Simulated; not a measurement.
**Geometry relaxation, with input and output: La₂AsI₂ (part 1 of 2)**

System: La₂AsI₂ (P-3m1, 5 atoms in the cell).
Method: DFT PBEsol, scalar-relativistic, plane waves, PAW, no spin polarisation.

The structure derives from a Materials Project entry. Figures and captions count atoms from 1; the log counts them from 0 in places.

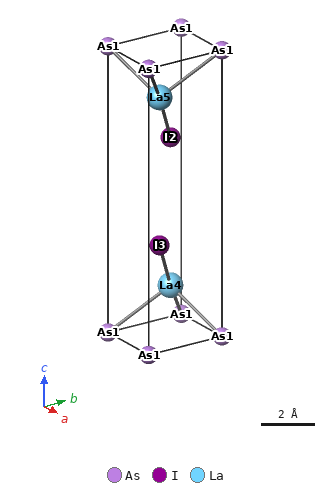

**Figure 1.** The structure as given in the input (ball-and-stick view of the cell of the calculation, seen slightly off an axis; atoms are numbered from 1 in the order of the input). Near neighbours in the crystal (not all of them lie inside the picture): As has 6 La at 3.04 Å; I has 3 La at 3.30 Å; La has 3 As at 3.04 Å and 3 I at 3.30 Å.

Input file:
```yaml
crystal:
  lattice:
    - [4.4176181678, 0.0, 0.0]
    - [-2.2088090839, 3.8257695575, 0.0]
    - [0.0, 0.0, 11.1919862939]
  atoms:
    - { symbol: As, position: [0.0, 0.0, 0.0] }
    - { symbol: I, position: [0.3333333333, 0.6666666667, 0.66483244] }
    - { symbol: I, position: [0.6666666667, 0.3333333333, 0.33516756] }
    - { symbol: La, position: [0.3333333333, 0.6666666667, 0.1480615] }
    - { symbol: La, position: [0.6666666667, 0.3333333333, 0.8519385] }
basis:
  ecutwfc: 420
  ecutrho_ratio: 4
kpoints:
  mp_grid: { grid: [8, 8, 4] }
hamiltonian:
  xc: pbesol
scf:
  occupations: { method: gaussian, width: 0.05 }
output:
  forces: true
  stress: true
  eigenvalues: true
relax:
  f_tol: 0.02
  max_steps: 40
  cell: { stress_tol: 0.2, fix: [volume] }
```

Launch command:
```bash
dft run input.yaml --threads 8 --pin off --max-ram 15360MiB --backend cpu --events-out ev --progress --plain --runs-dir out
```

What the program printed:
```
Engine: dft, aarch64-unknown-linux-gnu
Pseudopotentials: kind: paw
Pseudopotential: As, paw, valence charge 15, recommended cutoff 420 eV (normal), As.paw
Pseudopotential: I, paw, valence charge 17, recommended cutoff 420 eV (normal), I.paw
Pseudopotential: La, paw, valence charge 11, recommended cutoff 420 eV (normal), La.paw
Functional definition: PBEsol
  exchange = pbesol_x
  correlation = pbesol_c
Crystal: 5 atoms, lattice volume = 189.153 Å³
Basis set: ecut = 420 eV, 3751 PW (Γ), exchange–correlation on 60×60×150 points (8 copies of the dense FFT grid, shifted against one another)
Bands: 43, of which v1, the nominal top of the filled ones, is band 36 counted from 1 (35 counted from 0)
Symmetry: 12 space group operations
Space group: P-3m1 (ITA 164), of the structure as read, at distance tolerance 5.7e-5 Å
k-points: 35 of 256
Non-local potential: As, projectors of the file, l = 0: 2, l = 1: 2, l = 2: 3, l = 3: 1
Non-local potential: I, projectors of the file, l = 0: 2, l = 1: 2, l = 2: 2, l = 3: 2
Non-local potential: La, projectors of the file, l = 0: 3, l = 1: 2, l = 2: 2, l = 3: 3
PAW form: soft (Blöchl's): semilocal exchange-correlation on the pseudo side does not see the compensation charge
PAW frozen core: As, regenerated for the run's functional, and the local potential with it (the file was generated under x = pbe(κ = 0.804, μ = 0.2195149727645171), c = pbe(β = 0.06672455060314922))
PAW frozen core: I, regenerated for the run's functional, and the local potential with it (the file was generated under x = pbe(κ = 0.804, μ = 0.2195149727645171), c = pbe(β = 0.06672455060314922))
PAW frozen core: La, regenerated for the run's functional, and the local potential with it (the file was generated under x = pbe(κ = 0.804, μ = 0.2195149727645171), c = pbe(β = 0.06672455060314922))
PAW one-centre angular grid: As, 590 points (default); XC on 64 Gauss nodes
PAW one-centre angular grid: I, 590 points (default); XC on 64 Gauss nodes
PAW one-centre angular grid: La, 590 points (default); XC on 64 Gauss nodes
Initial density: superposition of atomic densities (neutral atoms: chi_scale 0, normalization atom), corrected by the library's trained network
Initial wavefunctions: pseudopotential atomic-orbital guess
Functional: x = pbesol(κ = 0.804, μ = 0.12345679012345678), c = pbesol(β = 0.046)
SCF iter   1: F=—  HF=-32007.968807 eV  |F-HF|=—  |Δ(HF+E_count)|=         —  Δρ=2.53e-3  dr2=3.77e-2  ethr=1.77e-3  ⟨swp⟩=7.7  Hψ=5945  notcnv=0
preconditioner: auto → LDOS  [metal: Δε(μ)=0.042 eV  Ē_g=10.208 eV  σ=0.050 eV  W_gap=0.44  n_scr=38 (ndim 8)  ℏωp=16.4 eV  f_vac=0.092  D(μ)=3.31/eV (n_scr^D=24)  β→1.0]
SCF iter   2: F=—  HF=-32007.957833 eV  |F-HF|=—  |Δ(HF+E_count)|=   1.10e-2  Δρ=1.28e-3  dr2=5.10e-3  ethr=5.31e-5  ⟨swp⟩=3.3  Hψ=3034  notcnv=0  defer=89
SCF iter   3: F=—  HF=-32007.956537 eV  |F-HF|=—  |Δ(HF+E_count)|=   1.30e-3  Δρ=5.69e-4  dr2=1.62e-3  ethr=7.19e-6  ⟨swp⟩=2.0  Hψ=2746  notcnv=0  defer=89
SCF iter   4: F=—  HF=-32007.956029 eV  |F-HF|=—  |Δ(HF+E_count)|=   5.08e-4  Δρ=1.91e-4  dr2=2.86e-4  ethr=2.28e-6  ⟨swp⟩=2.0  Hψ=2305  notcnv=0  defer=89
SCF iter   5: F=—  HF=-32007.955968 eV  |F-HF|=—  |Δ(HF+E_count)|=   6.08e-5  Δρ=4.97e-5  dr2=1.30e-5  ethr=4.03e-7  ⟨swp⟩=2.2  Hψ=2171  notcnv=0  defer=89
SCF iter   6: F=—  HF=-32007.956011 eV  |F-HF|=—  |Δ(HF+E_count)|=   4.31e-5  Δρ=1.78e-5  dr2=1.56e-6  ethr=1.83e-8  ⟨swp⟩=2.2  Hψ=2338  notcnv=0  defer=89
SCF iter   7: F=—  HF=-32007.956011 eV  |F-HF|=—  |Δ(HF+E_count)|=   1.32e-7  Δρ=7.04e-6  dr2=1.48e-7  ethr=2.20e-9  ⟨swp⟩=2.0  Hψ=2666  notcnv=0  defer=89
SCF iter   8: F=-32007.956011 eV  HF=-32007.956011 eV  |F-HF|=6.36e-9  |Δ(HF+E_count)|=   2.75e-8  Δρ=2.28e-6  dr2=1.73e-8  ethr=1.41e-10  ⟨swp⟩=14.5  Hψ=7740  notcnv=0
SCF 1 converged in 8 iterations: F = -32007.956011 eV  dr2 = 1.73e-8
  greatest PAW one-centre occupation: 0.999 electrons in one spin orbital (limit 2), on the As atom at site 0 (counted from 0), in its partial waves of l = 2
relax step   1: F+E_penalty+E_count = -32007.95601090 eV  Δ(F+E_penalty+E_count) = +0.000e0 eV  max|allowed force component| = 2.244e-1 eV/Å  Δτ_max = 0.0000 Å  P = -1.852 GPa  Ω = 189.153 Å³  fix = [volume]  reactions: volume -1.852 GPa  (8 SCF iters, dr2 threshold 1.00e-7 eV, accepted)
Basis set: ecut = 420 eV, 3727 PW (Γ), exchange–correlation on 60×60×150 points (8 copies of the dense FFT grid, shifted against one another)
Initial density: handed on by an earlier stage of this run
Initial wavefunctions: those handed on with the density
iter 1 solved again at ethr=6.76e-4 eV; its pass at ethr=3.10e-3 eV (dr2=4.80e-1 eV) is discarded
SCF iter   1: F=—  HF=-32008.084635 eV  |F-HF|=—  |Δ(HF+E_count)|=         —  Δρ=1.17e-2  dr2=4.95e-1  ethr=6.76e-4  ⟨swp⟩=1.2  Hψ=9727  notcnv=0
preconditioner: auto → LDOS  [metal: Δε(μ)=0.039 eV  Ē_g=10.316 eV  σ=0.050 eV  W_gap=0.41  n_scr=38 (ndim 8)  ℏωp=16.4 eV  f_vac=0.137  D(μ)=3.79/eV (n_scr^D=24)  β→1.0]
SCF iter   2: F=—  HF=-32008.125603 eV  |F-HF|=—  |Δ(HF+E_count)|=   4.10e-2  Δρ=1.39e-2  dr2=6.73e-1  ethr=6.76e-4  ⟨swp⟩=5.2  Hψ=3856  notcnv=0
SCF iter   3: F=—  HF=-32007.932711 eV  |F-HF|=—  |Δ(HF+E_count)|=   1.93e-1  Δρ=2.00e-3  dr2=1.44e-2  ethr=6.76e-4  ⟨swp⟩=2.8  Hψ=3302  notcnv=0  defer=88
SCF iter   4: F=—  HF=-32007.930463 eV  |F-HF|=—  |Δ(HF+E_count)|=   2.25e-3  Δρ=3.66e-4  dr2=6.82e-4  ethr=2.02e-5  ⟨swp⟩=3.0  Hψ=2930  notcnv=0  defer=88
SCF iter   5: F=—  HF=-32007.930354 eV  |F-HF|=—  |Δ(HF+E_count)|=   1.09e-4  Δρ=1.67e-4  dr2=1.17e-4  ethr=9.60e-7  ⟨swp⟩=2.0  Hψ=2305  notcnv=0  defer=88
SCF iter   6: F=—  HF=-32007.930351 eV  |F-HF|=—  |Δ(HF+E_count)|=   2.94e-6  Δρ=5.32e-5  dr2=6.52e-6  ethr=1.65e-7  ⟨swp⟩=2.0  Hψ=2393  notcnv=0  defer=88
SCF iter   7: F=—  HF=-32007.930351 eV  |F-HF|=—  |Δ(HF+E_count)|=   3.20e-7  Δρ=1.73e-5  dr2=9.52e-7  ethr=9.19e-9  ⟨swp⟩=2.0  Hψ=2310  notcnv=0  defer=88
SCF iter   8: F=-32007.930351 eV  HF=-32007.930351 eV  |F-HF|=3.78e-9  |Δ(HF+E_count)|=   1.79e-7  Δρ=5.83e-6  dr2=5.94e-8  ethr=7.04e-10  ⟨swp⟩=17.2  Hψ=9284  notcnv=0
SCF 2 converged in 8 iterations: F = -32007.930351 eV  dr2 = 5.94e-8
relax step   2: F+E_penalty+E_count = -32007.93035080 eV  Δ(F+E_penalty+E_count) = +2.566e-2 eV  max|allowed force component| = 6.725e-1 eV/Å  Δτ_max = 0.1948 Å  P = +0.681 GPa  Ω = 189.153 Å³  energy of the carried Pulay correction = -2.435e-18 eV  fix = [volume]  (8 SCF iters, dr2 threshold 5.00e-7 eV, rejected (line search))
iter 1 solved again at ethr=2.71e-4 eV; its pass at ethr=3.10e-3 eV (dr2=1.93e-1 eV) is discarded
SCF iter   1: F=—  HF=-32008.047238 eV  |F-HF|=—  |Δ(HF+E_count)|=         —  Δρ=7.29e-3  dr2=1.99e-1  ethr=2.71e-4  ⟨swp⟩=1.8  Hψ=8786  notcnv=0
preconditioner: auto → LDOS  [metal: Δε(μ)=0.037 eV  Ē_g=10.306 eV  σ=0.050 eV  W_gap=0.39  n_scr=38 (ndim 8)  ℏωp=16.4 eV  f_vac=0.111  D(μ)=3.38/eV (n_scr^D=24)  β→1.0]
SCF iter   2: F=—  HF=-32008.053859 eV  |F-HF|=—  |Δ(HF+E_count)|=   6.62e-3  Δρ=8.24e-3  dr2=2.38e-1  ethr=2.71e-4  ⟨swp⟩=6.0  Hψ=3999  notcnv=0  defer=5
SCF iter   3: F=—  HF=-32007.987842 eV  |F-HF|=—  |Δ(HF+E_count)|=   6.60e-2  Δρ=1.03e-3  dr2=4.75e-3  ethr=2.71e-4  ⟨swp⟩=3.0  Hψ=3330  notcnv=0  defer=85
SCF iter   4: F=—  HF=-32007.987192 eV  |F-HF|=—  |Δ(HF+E_count)|=   6.50e-4  Δρ=3.18e-4  dr2=5.14e-4  ethr=6.69e-6  ⟨swp⟩=2.0  Hψ=1740  notcnv=0  defer=85
SCF iter   5: F=—  HF=-32007.987061 eV  |F-HF|=—  |Δ(HF+E_count)|=   1.30e-4  Δρ=1.16e-4  dr2=4.80e-5  ethr=7.23e-7  ⟨swp⟩=2.0  Hψ=2678  notcnv=0  defer=85
SCF iter   6: F=—  HF=-32007.987092 eV  |F-HF|=—  |Δ(HF+E_count)|=   3.06e-5  Δρ=2.72e-5  dr2=1.57e-6  ethr=6.76e-8  ⟨swp⟩=2.9  Hψ=2525  notcnv=0  defer=85
SCF iter   7: F=—  HF=-32007.987125 eV  |F-HF|=—  |Δ(HF+E_count)|=   3.32e-5  Δρ=7.63e-6  dr2=1.37e-7  ethr=2.21e-9  ⟨swp⟩=2.1  Hψ=2324  notcnv=0  defer=87
SCF iter   8: F=—  HF=-32007.987125 eV  |F-HF|=—  |Δ(HF+E_count)|=   1.53e-8  Δρ=2.93e-6  dr2=2.37e-8  ethr=1.93e-10  ⟨swp⟩=2.1  Hψ=2341  notcnv=0  defer=87
SCF iter   9: F=—  HF=-32007.987125 eV  |F-HF|=—  |Δ(HF+E_count)|=   1.16e-8  Δρ=8.46e-7  dr2=9.70e-10  ethr=3.33e-11  ⟨swp⟩=2.0  Hψ=2334  notcnv=0  defer=87
SCF iter  10: F=-32007.987125 eV  HF=-32007.987125 eV  |F-HF|=7.28e-12  |Δ(HF+E_count)|=  5.89e-10  Δρ=2.16e-7  dr2=7.96e-11  ethr=1.13e-12  ⟨swp⟩=15.1  Hψ=8068  notcnv=0
SCF 3 converged in 10 iterations: F = -32007.987125 eV  dr2 = 7.96e-11
relax step   3: F+E_penalty+E_count = -32007.98712504 eV  Δ(F+E_penalty+E_count) = -3.111e-2 eV  max|allowed force component| = 4.593e-2 eV/Å  Δτ_max = 0.0949 Å  P = -0.820 GPa  Ω = 189.153 Å³  fix = [volume]  reactions: volume -0.820 GPa  (10 SCF iters, accepted)
Basis set: ecut = 420 eV, 3717 PW (Γ), exchange–correlation on 60×60×150 points (8 copies of the dense FFT grid, shifted against one another)
iter 1 solved again at ethr=3.53e-5 eV; its pass at ethr=3.10e-3 eV (dr2=2.50e-2 eV) is discarded
SCF iter   1: F=—  HF=-32008.000033 eV  |F-HF|=—  |Δ(HF+E_count)|=         —  Δρ=2.69e-3  dr2=2.58e-2  ethr=3.53e-5  ⟨swp⟩=2.1  Hψ=9324  notcnv=0
preconditioner: auto → LDOS  [metal: Δε(μ)=0.037 eV  Ē_g=10.329 eV  σ=0.050 eV  W_gap=0.39  n_scr=38 (ndim 8)  ℏωp=16.4 eV  f_vac=0.125  D(μ)=3.56/eV (n_scr^D=24)  β→1.0]
SCF iter   2: F=—  HF=-32008.003209 eV  |F-HF|=—  |Δ(HF+E_count)|=   3.18e-3  Δρ=3.24e-3  dr2=3.62e-2  ethr=3.53e-5  ⟨swp⟩=3.0  Hψ=3470  notcnv=0
SCF iter   3: F=—  HF=-32007.992967 eV  |F-HF|=—  |Δ(HF+E_count)|=   1.02e-2  Δρ=5.85e-4  dr2=9.11e-4  ethr=3.53e-5  ⟨swp⟩=2.0  Hψ=2709  notcnv=0
SCF iter   4: F=—  HF=-32007.992780 eV  |F-HF|=—  |Δ(HF+E_count)|=   1.88e-4  Δρ=6.02e-5  dr2=7.97e-6  ethr=1.28e-6  ⟨swp⟩=2.0  Hψ=2740  notcnv=0
SCF iter   5: F=—  HF=-32007.992814 eV  |F-HF|=—  |Δ(HF+E_count)|=   3.37e-5  Δρ=1.81e-5  dr2=1.40e-6  ethr=1.12e-8  ⟨swp⟩=2.1  Hψ=2753  notcnv=0
SCF iter   6: F=—  HF=-32007.992813 eV  |F-HF|=—  |Δ(HF+E_count)|=   1.54e-7  Δρ=5.89e-6  dr2=2.06e-7  ethr=1.97e-9  ⟨swp⟩=2.0  Hψ=2403  notcnv=0
SCF iter   7: F=-32007.992813 eV  HF=-32007.992813 eV  |F-HF|=4.16e-8  |Δ(HF+E_count)|=   3.36e-8  Δρ=2.54e-6  dr2=3.95e-8  ethr=2.53e-10  ⟨swp⟩=10.8  Hψ=8329  notcnv=0
SCF 4 converged in 7 iterations: F = -32007.992813 eV  dr2 = 3.95e-8
relax step   4: F+E_penalty+E_count = -32007.99281333 eV  Δ(F+E_penalty+E_count) = -5.688e-3 eV  max|allowed force component| = 2.229e-2 eV/Å  Δτ_max = 0.0433 Å  P = -0.293 GPa  Ω = 189.153 Å³  energy of the carried Pulay correction = -2.435e-18 eV  fix = [volume]  reactions: volume -0.293 GPa  (7 SCF iters, dr2 threshold 1.79e-7 eV, accepted)
Basis set: ecut = 420 eV, 3729 PW (Γ), exchange–correlation on 60×60×150 points (8 copies of the dense FFT grid, shifted against one another)
iter 1 solved again at ethr=4.45e-7 eV; its pass at ethr=3.10e-3 eV (dr2=3.16e-4 eV) is discarded
SCF iter   1: F=—  HF=-32007.993453 eV  |F-HF|=—  |Δ(HF+E_count)|=         —  Δρ=2.98e-4  dr2=2.88e-4  ethr=4.45e-7  ⟨swp⟩=3.7  Hψ=9919  notcnv=0
preconditioner: auto → LDOS  [metal: Δε(μ)=0.037 eV  Ē_g=10.325 eV  σ=0.050 eV  W_gap=0.39  n_scr=38 (ndim 8)  ℏωp=16.4 eV  f_vac=0.125  D(μ)=3.59/eV (n_scr^D=24)  β→1.0]
SCF iter   2: F=—  HF=-32007.993470 eV  |F-HF|=—  |Δ(HF+E_count)|=   1.71e-5  Δρ=2.83e-4  dr2=2.73e-4  ethr=4.06e-7  ⟨swp⟩=3.0  Hψ=2900  notcnv=0
SCF iter   3: F=—  HF=-32007.993394 eV  |F-HF|=—  |Δ(HF+E_count)|=   7.68e-5  Δρ=3.89e-5  dr2=4.24e-6  ethr=3.85e-7  ⟨swp⟩=2.0  Hψ=2733  notcnv=0
SCF iter   4: F=—  HF=-32007.993420 eV  |F-HF|=—  |Δ(HF+E_count)|=   2.68e-5  Δρ=9.21e-6  dr2=2.14e-7  ethr=5.97e-9  ⟨swp⟩=2.0  Hψ=2728  notcnv=0
SCF iter   5: F=-32007.993420 eV  HF=-32007.993420 eV  |F-HF|=1.22e-8  |Δ(HF+E_count)|=   6.45e-8  Δρ=2.93e-6  dr2=2.19e-8  ethr=4.38e-11  ⟨swp⟩=9.4  Hψ=8251  notcnv=0
SCF 5 converged in 5 iterations: F = -32007.993420 eV  dr2 = 2.19e-8
relax step   5: F+E_penalty+E_count = -32007.99342035 eV  Δ(F+E_penalty+E_count) = -6.070e-4 eV  max|allowed force component| = 6.923e-3 eV/Å  Δτ_max = 0.0034 Å  P = -0.249 GPa  Ω = 189.153 Å³  energy of the carried Pulay correction = +4.870e-18 eV  fix = [volume]  reactions: volume -0.249 GPa  (5 SCF iters, dr2 threshold 3.11e-8 eV, accepted)
Basis set: ecut = 420 eV, 3729 PW (Γ), exchange–correlation on 60×60×160 points (8 copies of the dense FFT grid, shifted against one another)
Initial wavefunctions: pseudopotential atomic-orbital guess (no wavefunctions were taken with the density)
iter 1 solved again at ethr=2.82e-7 eV; its pass at ethr=3.10e-3 eV (dr2=2.00e-4 eV) is discarded
SCF iter   1: F=—  HF=-32007.989275 eV  |F-HF|=—  |Δ(HF+E_count)|=         —  Δρ=3.09e-4  dr2=6.14e-6  ethr=2.82e-7  ⟨swp⟩=5.4  Hψ=10970  notcnv=0
preconditioner: auto → LDOS  [metal: Δε(μ)=0.037 eV  Ē_g=10.323 eV  σ=0.050 eV  W_gap=0.39  n_scr=38 (ndim 8)  ℏωp=16.4 eV  f_vac=0.125  D(μ)=3.59/eV (n_scr^D=24)  β→1.0]
SCF iter   2: F=—  HF=-32007.993433 eV  |F-HF|=—  |Δ(HF+E_count)|=   4.16e-3  Δρ=1.88e-5  dr2=4.52e-6  ethr=8.65e-9  ⟨swp⟩=3.1  Hψ=2930  notcnv=0
SCF iter   3: F=—  HF=-32007.993422 eV  |F-HF|=—  |Δ(HF+E_count)|=   1.10e-5  Δρ=1.62e-5  dr2=2.08e-7  ethr=6.36e-9  ⟨swp⟩=2.0  Hψ=1928  notcnv=0
SCF iter   4: F=—  HF=-32007.993432 eV  |F-HF|=—  |Δ(HF+E_count)|=   1.02e-5  Δρ=5.73e-6  dr2=9.04e-8  ethr=2.92e-10  ⟨swp⟩=2.0  Hψ=2745  notcnv=0
SCF iter   5: F=—  HF=-32007.993433 eV  |F-HF|=—  |Δ(HF+E_count)|=   2.99e-7  Δρ=1.38e-6  dr2=1.32e-8  ethr=1.27e-10  ⟨swp⟩=2.0  Hψ=2646  notcnv=0
SCF iter   6: F=-32007.993433 eV  HF=-32007.993433 eV  |F-HF|=1.27e-9  |Δ(HF+E_count)|=   2.59e-8  Δρ=2.98e-7  dr2=4.50e-10  ethr=1.13e-12  ⟨swp⟩=6.0  Hψ=6793  notcnv=0
SCF 6 converged in 6 iterations: F = -32007.993433 eV  dr2 = 4.50e-10
relax step   6: F+E_penalty+E_count = -32007.99343276 eV  Δ(F+E_penalty+E_count) = -1.241e-5 eV  max|allowed force component| = 6.913e-3 eV/Å  Δτ_max = 0.0000 Å  P = -0.249 GPa  Ω = 189.153 Å³  fix = [volume]  reactions: volume -0.249 GPa  stress off target by 3.76e-2 GPa on what of the cell is left free  SCF on the basis re-selected at this cell (its energy is not comparable with the rows above)  (6 SCF iters)
```

Run time: the PBEsol fixed-volume relaxation behind this (5 atoms in its input) took 22 s of wall time on 8 threads of Arm Neoverse V2, with a peak memory of 0.88 GiB. The host was shared, and the program was a development build.
